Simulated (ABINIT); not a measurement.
## K: band-structure run (part 1 of 3)

- system: K (Im-3m, 1 atom in the cell)
- method: Kohn-Sham DFT of a periodic cell, r2SCAN, unnamed-code NC r2SCAN, no spin polarisation (ABINIT 10.8.3)

The structure derives from a Materials Project entry.

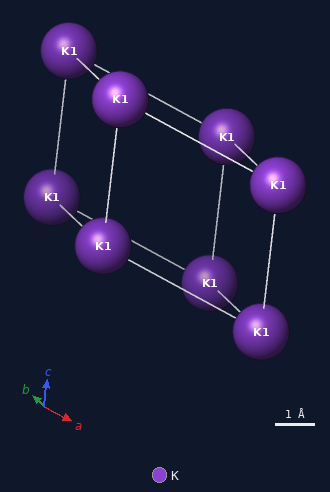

**Figure 1.** The structure (ball-and-stick view of the cell of the calculation, seen at an oblique angle; atoms are numbered from 1 in the order of the input). An atom can appear more than once, as a periodic image.

Results in brief

```tsv
quantity	value
outcome	converged
space group (tolerance 0.01 Å)	Im-3m (229)
electrons treated	9
free energy	−837.2694 eV
Fermi energy	1.234 eV
gap on the k-point mesh	none (metallic)
pressure	−0.09 GPa
largest force (length of the vector)	under 0.001 eV/Å
hardware	4 threads of Arm Neoverse V2, 24 GiB of memory available, shared host
wall time	6.9 min (CPU time 28 min)
peak memory	1.6 GiB
```

The input
```
ndtset 2

pp_dirpath "./"
pseudos "K.upf"

acell 3*1.0 Angstrom
rprim
    -2.6975585167     2.6975585167     2.6975585167
     2.6975585167    -2.6975585167     2.6975585167
     2.6975585167     2.6975585167    -2.6975585167
ntypat 1
znucl 19
natom 1
typat 1
xred
     0.0000000000     0.0000000000     0.0000000000

ecut 55.0

ixc -497498
usekden 1
nc_xccc_gspace 1
boxcutmin 3.0

occopt 3
tsmear 0.05 eV

nstep 100

iomode 3
prtwf 0
prteig 0
prtebands 0
enunit 1
prtden1 1
prtkden1 1
prtvha1 1
prtvclmb1 1
prtpot1 1

kptopt1 1
ngkpt1 7 7 7
nshiftk1 1
shiftk1 0.0 0.0 0.0
nband1 9
tolvrs1 1.0e-9

iscf2 -2
getden2 1
getkden2 1
nband2 15
nbdbuf2 4
tolwfr2 1.0e-11
kptopt2 -5
ndivsm2 8
prteig2 1
prtvol2 -3
kptbounds2
     0.0000000000     0.0000000000     0.0000000000
     0.5000000000    -0.5000000000     0.5000000000
     0.0000000000     0.0000000000     0.5000000000
     0.0000000000     0.0000000000     0.0000000000
     0.2500000000     0.2500000000     0.2500000000
     0.5000000000    -0.5000000000     0.5000000000
```

Launch command:
```bash
mpirun --bind-to none -np 4 abinit run.abi > log 2>&1
```

What the program printed
```
.Version 10.8.3 of ABINIT
 DATASET    1 : space group Im -3 m (#229); Bravais cI (body-center cubic)
================================================================================
 Values of the parameters that define the memory need for DATASET  1.
     intxc =       0    ionmov =       0      iscf =       7    lmnmax =       5
     lnmax =       5     mgfft =      90  mpssoang =       3    mqgrid =    3001
     natom =       1  nloc_mem =       1    nspden =       1   nspinor =       1
    nsppol =       1      nsym =      48    n1xccc =    2501    ntypat =       1
    occopt =       3   xclevel =       2
       mpw =       10348          nfft =      729000          nkpt =          20
================================================================================
================================================================================

 DATASET    2 : space group Im -3 m (#229); Bravais cI (body-center cubic)
================================================================================
 Values of the parameters that define the memory need for DATASET  2.
     intxc =       0    ionmov =       0      iscf =      -2    lmnmax =       5
     lnmax =       5     mgfft =      90  mpssoang =       3    mqgrid =    3001
     natom =       1  nloc_mem =       1    nspden =       1   nspinor =       1
    nsppol =       1      nsym =      48    n1xccc =    2501    ntypat =       1
    occopt =       3   xclevel =       2
       mpw =       10352          nfft =      729000          nkpt =          48
================================================================================
================================================================================

--------------------------------------------------------------------------------
------------- Echo of variables that govern the present computation ------------
--------------------------------------------------------------------------------
 -outvars: echo values of preprocessed input variables --------
            acell      1.8897261259E+00  1.8897261259E+00  1.8897261259E+00 Bohr
              amu      3.90983000E+01
        boxcutmin      3.00000000E+00
             ecut      5.50000000E+01 Hartree
           enunit           1
           getden1          0
           getden2          1
          getkden1          0
          getkden2          1
             iscf1          7
             iscf2         -2
              ixc     -497498
           jdtset        1    2
           kptopt1          1
           kptopt2         -5
         kptrlatt        7    0    0      0    7    0      0    0    7
          kptrlen1     6.18056829E+01
          kptrlen2     3.00000000E+01
            natom           1
            nband1          9
            nband2         15
           nbdbuf1          0
           nbdbuf2          4
   nc_xccc_gspace           1
           ndtset           2
           ndivsm1          0
           ndivsm2          8
            ngfft          90      90      90
             nkpt1         20
             nkpt2         48
            nstep         100
             nsym          48
           ntypat           1
           occopt           3
        prtebands           0
           prteig1          0
           prteig2          1
          prtkden           1
           prtpot1          1
           prtpot2          0
         prtvclmb1          1
         prtvclmb2          0
           prtvha1          1
           prtvha2          0
           prtvol1          0
           prtvol2         -3
            prtwf           0
            rprim     -2.6975585167E+00  2.6975585167E+00  2.6975585167E+00
                       2.6975585167E+00 -2.6975585167E+00  2.6975585167E+00
                       2.6975585167E+00  2.6975585167E+00 -2.6975585167E+00
           shiftk1     0.00000000E+00  0.00000000E+00  0.00000000E+00
           shiftk2     5.00000000E-01  5.00000000E-01  5.00000000E-01
          spgroup         229
           tolvrs1     1.00000000E-09
           tolvrs2     0.00000000E+00
           tolwfr1     0.00000000E+00
           tolwfr2     1.00000000E-11
           tsmear      1.83746611E-03 Hartree
            typat      1
          usekden           1
            znucl       19.00000

================================================================================

 chkinp: Checking input parameters for consistency, jdtset=   1.

 chkinp: Checking input parameters for consistency, jdtset=   2.

================================================================================
== DATASET  1 ==================================================================

--- !DatasetInfo
iteration_state: {dtset: 1, }
dimensions: {natom: 1, nkpt: 20, mband: 9, nsppol: 1, nspinor: 1, nspden: 1, mpw: 10348, }
cutoff_energies: {ecut:  55.0, pawecutdg:  -1.0, }
electrons: {nelect:   9.00000000E+00, charge:   0.00000000E+00, occopt:   3.00000000E+00, tsmear:   1.83746611E-03, }
meta: {optdriver: 0, ionmov: 0, optcell: 0, iscf: 7, paral_kgb: 0, }
...

 Real(R)+Recip(G) space primitive vectors, cartesian coordinates (Bohr,Bohr^-1):
 R(1)= -5.0976468  5.0976468  5.0976468  G(1)=  0.0000000  0.0980845  0.0980845
 R(2)=  5.0976468 -5.0976468  5.0976468  G(2)=  0.0980845  0.0000000  0.0980845
 R(3)=  5.0976468  5.0976468 -5.0976468  G(3)=  0.0980845  0.0980845  0.0000000
 Unit cell volume ucvol=  5.2986986E+02 bohr^3
 Angles (23,13,12)=  1.09471221E+02  1.09471221E+02  1.09471221E+02 degrees

 getcut: wavevector=  0.0000  0.0000  0.0000  ngfft=  90  90  90
         ecut(hartree)=     55.000   => boxcut(ratio)=   3.05327

 getcut : COMMENT -
  Note that boxcut > 2.2 ; recall that boxcut=Gcut(box)/Gcut(sphere) = 2
  is sufficient for exact treatment of convolution.
  Such a large boxcut is a waste : you could raise ecut
  e.g. ecut=  128.184065 Hartrees makes boxcut=2

--- Pseudopotential description ------------------------------------------------
- pspini: atom type   1  psp file is ./K.upf
12 -645642 2 -1 2501                          pspcod,pspxc,lmax,lloc,mmax
     nproj     2     2     1

   6.06859277E+01                                ecore*ucvol(ha*bohr**3)
--------------------------------------------------------------------------------

================================================================================

--- !BeginCycle
iteration_state: {dtset: 1, }
solver: {iscf: 7, nstep: 100, nline: 4, wfoptalg: 0, }
tolerances: {tolvrs: 1.00E-09, }
...

     iter   Etot(hartree)      deltaE(h)  residm     vres2
 ETOT  1  -30.758947906627    -3.076E+01 3.481E-02 1.080E+03
 ETOT  2  -30.768466458798    -9.519E-03 3.285E-03 2.868E+02
 ETOT  3  -30.769008890176    -5.424E-04 1.402E-03 1.210E+02
 ETOT  4  -30.769052016257    -4.313E-05 1.980E-03 2.221E+01
 ETOT  5  -30.769077495265    -2.548E-05 7.253E-04 7.813E+00
 ETOT  6  -30.769079166682    -1.671E-06 8.093E-04 3.581E+00
 ETOT  7  -30.769082358009    -3.191E-06 1.203E-03 1.002E-01
 ETOT  8  -30.769082377134    -1.912E-08 8.567E-04 6.120E-03
 ETOT  9  -30.769082381505    -4.372E-09 8.670E-04 1.253E-03
 ETOT 10  -30.769082381613    -1.080E-10 4.640E-04 1.016E-04
 ETOT 11  -30.769082381663    -4.986E-11 3.844E-04 1.568E-05
 ETOT 12  -30.769082381670    -7.343E-12 1.792E-04 1.623E-07
 ETOT 13  -30.769082381678    -7.933E-12 1.411E-04 2.937E-09
 ETOT 14  -30.769082381666     1.235E-11 6.063E-05 4.826E-10

 At SCF step   14       vres2   =  4.83E-10 < tolvrs=  1.00E-09 =>converged.

Result for kinetic energy density :

--------------------------------------------------------------------------------
 Total kinetic energy density [Ha/Bohr^3]
)     Maximum=    1.7990E+00  at reduced coord.    0.9556    0.9778    0.9778
)     Minimum=    9.3820E-05  at reduced coord.    0.7444    0.5000    0.2444
   Integrated=    1.0291E+01
--------------------------------------------------------------------------------

 Cartesian components of stress tensor (hartree/bohr^3)
  sigma(1 1)=  3.10704470E-06  sigma(3 2)=  0.00000000E+00
  sigma(2 2)=  3.10704470E-06  sigma(3 1)=  0.00000000E+00
  sigma(3 3)=  3.10704470E-06  sigma(2 1)=  0.00000000E+00

--- !ResultsGS
iteration_state: {dtset: 1, }
comment   : Summary of ground state results
lattice_vectors:
- [ -5.0976468,   5.0976468,   5.0976468, ]
- [  5.0976468,  -5.0976468,   5.0976468, ]
- [  5.0976468,   5.0976468,  -5.0976468, ]
lattice_lengths: [   8.82938,    8.82938,    8.82938, ]
lattice_angles: [109.471, 109.471, 109.471, ] # degrees, (23, 13, 12)
lattice_volume:   5.2986986E+02
convergence: {deltae:  1.235E-11, res2:  4.826E-10, residm:  6.063E-05, diffor: null, }
etotal    :  -3.07690824E+01
entropy   :   0.00000000E+00
fermie    :   4.53486983E-02
cartesian_stress_tensor: # hartree/bohr^3
- [  3.10704470E-06,   0.00000000E+00,   0.00000000E+00, ]
- [  0.00000000E+00,   3.10704470E-06,   0.00000000E+00, ]
- [  0.00000000E+00,   0.00000000E+00,   3.10704470E-06, ]
pressure_GPa:  -9.1412E-02
xred      :
- [  0.0000E+00,   0.0000E+00,   0.0000E+00,  K]
cartesian_forces: # hartree/bohr
- [ -0.00000000E+00,  -0.00000000E+00,  -0.00000000E+00, ]
force_length_stats: {min:   0.00000000E+00, max:   0.00000000E+00, mean:   0.00000000E+00, }
...

 Integrated electronic density in atomic spheres:
 ------------------------------------------------
 Atom  Sphere_radius  Integrated_density
    1        2.00000          6.91201595
================================================================================

 ----iterations are completed or convergence reached----

 Mean square residual over all n,k,spin=   63.741E-08; max=  60.630E-06
 reduced coordinates (array xred) for    1 atoms
       0.000000000000      0.000000000000      0.000000000000
 rms dE/dt=  0.0000E+00; max dE/dt=  0.0000E+00; dE/dt below (all hartree)
    1       0.000000000000      0.000000000000      0.000000000000

 cartesian coordinates (angstrom) at end:
    1      0.00000000000000     0.00000000000000     0.00000000000000

 cartesian forces (hartree/bohr) at end:
    1     -0.00000000000000    -0.00000000000000    -0.00000000000000
 frms,max,avg= 0.0000000E+00 0.0000000E+00   0.000E+00  0.000E+00  0.000E+00 h/b

 cartesian forces (eV/Angstrom) at end:
    1     -0.00000000000000    -0.00000000000000    -0.00000000000000
 frms,max,avg= 0.0000000E+00 0.0000000E+00   0.000E+00  0.000E+00  0.000E+00 e/A
 length scales=  1.889726125908  1.889726125908  1.889726125908 bohr
              =  1.000000000000  1.000000000000  1.000000000000 angstroms
 Fermi (or HOMO) energy (eV) =   1.23400   Average Vxc (eV)=  -5.78438
 Eigenvalues (   eV  ) for nkpt=  20  k points:
 kpt#   1, nband=  9, wtk=  0.00292, kpt=  0.0000  0.0000  0.0000 (reduced coord)
 -32.40934  -15.07789  -15.07789  -15.07789   -0.96532    5.93688    5.93688    5.93688
   6.84975
 prteigrs : prtvol=0 or 1, do not print more k-points.

--- !EnergyTerms
iteration_state     : {dtset: 1, }
comment             : Components of total free energy in Hartree
kinetic             :  1.02910676567059E+01
hartree             :  9.72927091496612E+00
xc                  : -7.06761025391278E+00
Ewald energy        : -1.44565679359671E+01
psp_core            :  1.14529872919010E-01
local_psp           : -3.41068124004438E+01
non_local_psp       :  4.72728704200771E+00
internal            : -3.07688351037249E+01
'-kT*entropy'       : -2.47277941127383E-04
total_energy        : -3.07690823816661E+01
total_energy_eV     : -8.37269385121924E+02
band_energy         : -5.69672505642819E+00
...

 Cartesian components of stress tensor (hartree/bohr^3)
  sigma(1 1)=  3.10704470E-06  sigma(3 2)=  0.00000000E+00
  sigma(2 2)=  3.10704470E-06  sigma(3 1)=  0.00000000E+00
  sigma(3 3)=  3.10704470E-06  sigma(2 1)=  0.00000000E+00

-Cartesian components of stress tensor (GPa)         [Pressure= -9.1412E-02 GPa]
- sigma(1 1)=  9.14124109E-02  sigma(3 2)=  0.00000000E+00
- sigma(2 2)=  9.14124109E-02  sigma(3 1)=  0.00000000E+00
- sigma(3 3)=  9.14124109E-02  sigma(2 1)=  0.00000000E+00

================================================================================
== DATASET  2 ==================================================================

--- !DatasetInfo
iteration_state: {dtset: 2, }
dimensions: {natom: 1, nkpt: 48, mband: 15, nsppol: 1, nspinor: 1, nspden: 1, mpw: 10352, }
cutoff_energies: {ecut:  55.0, pawecutdg:  -1.0, }
electrons: {nelect:   9.00000000E+00, charge:   0.00000000E+00, occopt:   3.00000000E+00, tsmear:   1.83746611E-03, }
meta: {optdriver: 0, ionmov: 0, optcell: 0, iscf: -2, paral_kgb: 0, }
...

 mkfilename : getden/=0, take file _DEN from output of DATASET   1.

 mkfilename : getkden/=0, take file _KDEN from output of DATASET   1.

 Real(R)+Recip(G) space primitive vectors, cartesian coordinates (Bohr,Bohr^-1):
 R(1)= -5.0976468  5.0976468  5.0976468  G(1)=  0.0000000  0.0980845  0.0980845
 R(2)=  5.0976468 -5.0976468  5.0976468  G(2)=  0.0980845  0.0000000  0.0980845
 R(3)=  5.0976468  5.0976468 -5.0976468  G(3)=  0.0980845  0.0980845  0.0000000
 Unit cell volume ucvol=  5.2986986E+02 bohr^3
 Angles (23,13,12)=  1.09471221E+02  1.09471221E+02  1.09471221E+02 degrees

 getcut: wavevector=  0.0000  0.0000  0.0000  ngfft=  90  90  90
         ecut(hartree)=     55.000   => boxcut(ratio)=   3.05327

 getcut : COMMENT -
  Note that boxcut > 2.2 ; recall that boxcut=Gcut(box)/Gcut(sphere) = 2
  is sufficient for exact treatment of convolution.
  Such a large boxcut is a waste : you could raise ecut
  e.g. ecut=  128.184065 Hartrees makes boxcut=2

--------------------------------------------------------------------------------
```
